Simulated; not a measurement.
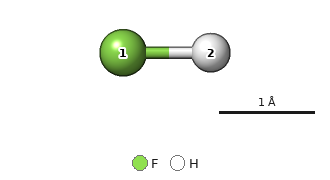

Figure 1. The structure as given in the input (ball-and-stick view, seen on its broad side; atoms are numbered from 1 in the order of the input).

Geometry relaxation of HF

System: HF.
Method: RKS PBE0-D4/def2-TZVP.

Figures and captions count atoms from 1; the log counts them from 0 in places.

The input:
```yaml
crystal:
  periodic: [false, false, false]
  atoms:
    - {symbol: F, position_ang: [-0.160591, 1.536264, 0.786169]}
    - {symbol: H, position_ang: [0.629589, 1.423821, 1.250270]}
basis:
  gaussian: {orbitals: def2-TZVP}
hamiltonian: {xc: pbe0, dispersion: d4}
relax: {f_tol: 0.005, max_steps: 200}
```

Launched with:
```bash
dft run in.yaml --threads 4 --pin off --events-out ev --progress --plain --max-ram 9574MiB
```

Log:
```
Functional definition: PBE0
  name "PBE0"
  cite "Adamo & Barone, J. Chem. Phys. 110, 6158 (1999) doi:10.1063/1.478522"
  cite "Perdew, Burke & Ernzerhof, Phys. Rev. Lett. 77, 3865 (1996) doi:10.1103/PhysRevLett.77.3865"
  parent pbe
  parameter a = 0.25
  parameter kappa = 0.804
  parameter beta = 0.06672455060314922
  exchange = (1 - a)*pbe_x(kappa = kappa, mu = beta*pi^2/3) + a*exact_x
  correlation = pbe_c(beta = beta)
200 factors; their error is unknown
mean field evaluation 1: about -2730.4220 eV, gradient 3.2e1 eV
mean field evaluation 2: about -2729.1572 eV, gradient 4.5e1 eV
mean field evaluation 4: about -2731.7887 eV, gradient 1.2e-1 eV
mean field evaluation 8: about -2731.8014 eV, gradient 1.2e-2 eV
mean field -2731.80138831 eV, -100.3918493387 hartree, gradient 6.9e-6 eV, S^2 0.000000; 0 other end points of the search recorded, 0 dependent functions left out
the calculation of the forces begins
reference -2731.80139679 eV, -100.3918496505 hartree; 5, 5 occupied and 32, 32 virtual orbitals, 200 factors
relax step   1: F+E_penalty+E_count = -2731.80290265 eV  Δ(F+E_penalty+E_count) = +0.000e0 eV  max|allowed force component| = 1.649e-1 eV/Å  Δτ_max = 0.0000 Å  (21 SCF iters, accepted)
these checks for a lower state are left out or cut short: starts, cluster_reference, orbital_swaps, neighbouring_geometries, increment
200 factors; their error is unknown
mean field evaluation 16: about -2731.7890 eV, gradient 9.6e-5 eV
mean field -2731.80168721 eV, -100.3918603234 hartree, gradient 2.5e-5 eV, S^2 0.000000; 0 other end points of the search recorded, 0 dependent functions left out
the calculation of the forces begins
reference -2731.80169566 eV, -100.3918606339 hartree; 5, 5 occupied and 32, 32 virtual orbitals, 200 factors
relax step   2: F+E_penalty+E_count = -2731.80320072 eV  Δ(F+E_penalty+E_count) = -2.981e-4 eV  max|allowed force component| = 3.335e-2 eV/Å  Δτ_max = 0.0013 Å  (25 SCF iters, accepted)
these checks for a lower state are left out or cut short: starts, cluster_reference, orbital_swaps, neighbouring_geometries, increment
200 factors; their error is unknown
mean field -2731.80169997 eV, -100.3918607921 hartree, gradient 2.5e-5 eV, S^2 0.000000; 0 other end points of the search recorded, 0 dependent functions left out
the calculation of the forces begins
reference -2731.80170841 eV, -100.3918611022 hartree; 5, 5 occupied and 32, 32 virtual orbitals, 200 factors
relax step   3: F+E_penalty+E_count = -2731.80321326 eV  Δ(F+E_penalty+E_count) = -1.254e-5 eV  max|allowed force component| = 2.769e-4 eV/Å  Δτ_max = 0.0003 Å  (25 SCF iters, accepted)
200 factors; their error is unknown
mean field evaluation 32: about -2731.7890 eV, gradient 2.0e-5 eV
```

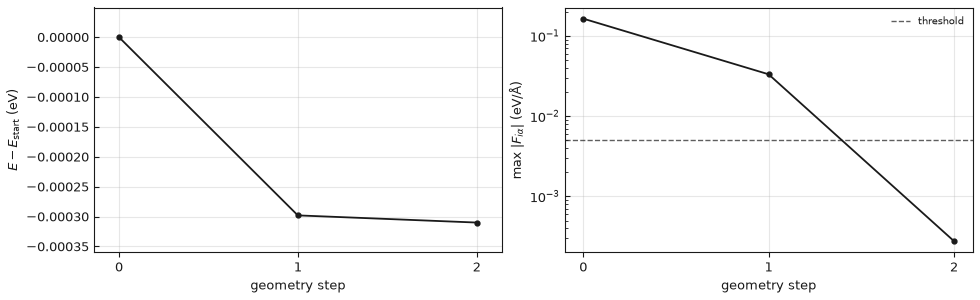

Figure 2. Progress of the relaxation, step by step (the first geometry is step 0 here and step 1 in the log). The atoms keep their places after the best rigid fit (all moves are under 0.005 Å). The energy falls by next to nothing (0.0 eV) in 2 geometry steps. Largest force component: 0.16 eV/Å at the start, 0.00028 eV/Å at the end.

```
mean field -2731.80169997 eV, -100.3918607921 hartree, gradient 2.5e-5 eV, S^2 0.000000; 1 other end points of the search recorded, 0 dependent functions left out
the calculation of the forces begins
reference -2731.80170841 eV, -100.3918611022 hartree; 5, 5 occupied and 32, 32 virtual orbitals, 200 factors
Total energy: -2731.80322170 eV, -100.3919167147 hartree
Atom 0 at    -0.159214     1.536068     0.786977 Å, force    -0.000277     0.000039    -0.000163 eV/Å
Atom 1 at     0.628212     1.424017     1.249462 Å, force     0.000277    -0.000039     0.000163 eV/Å
Dipole moment:     0.343046    -0.048816     0.201483 e Å
```

Trajectory as extended XYZ (Å, eV, eV/Å), 3 frames, from step=1 to step=3:
```
2
Properties=species:S:1:pos:R:3:forces:R:3 step=1 energy=-2731.80290
F    -0.1606    1.5363    0.7862    0.1649  -0.0235   0.0969
H     0.6296    1.4238    1.2503   -0.1649   0.0235  -0.0969
2
Properties=species:S:1:pos:R:3:forces:R:3 step=2 energy=-2731.80320
F    -0.1595    1.5361    0.7868    0.0333  -0.0047   0.0196
H     0.6285    1.4240    1.2496   -0.0333   0.0047  -0.0196
2
Properties=species:S:1:pos:R:3:forces:R:3 step=3 energy=-2731.80321
F    -0.1592    1.5361    0.7870   -0.0003   0.0000  -0.0002
H     0.6282    1.4240    1.2495    0.0003   0.0000   0.0002
```

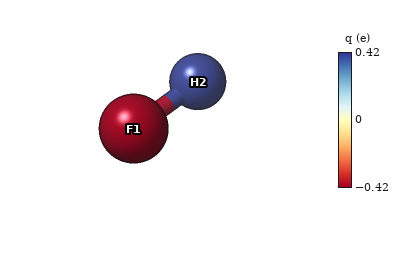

Figure 3. Mulliken charges, as the colour of each atom (ball-and-stick view, seen at an oblique angle; atoms are numbered from 1 in the order of the input). By element: F −0.40 and H +0.40 e.

Summary:

- outcome: converged
- total energy: −2731.8032 eV
- mean-field energy: −2731.8017 eV
- dispersion energy: −0.0015 eV
- SCF solution under orbital rotations: stable
- largest force (length of the vector) at the end: under 0.001 eV/Å
- dipole moment: 1.93 D
- hardware: 4 threads of Arm Neoverse V2, 23 GiB of memory available, shared host
- peak memory: 0.41 GiB

Cost: the PBE0-D4/def2-TZVP relaxation behind this (2 atoms in its input) took 0.4 s of wall time on 4 threads of Arm Neoverse V2. The machine was shared, so the time is rough. The program was a development build.
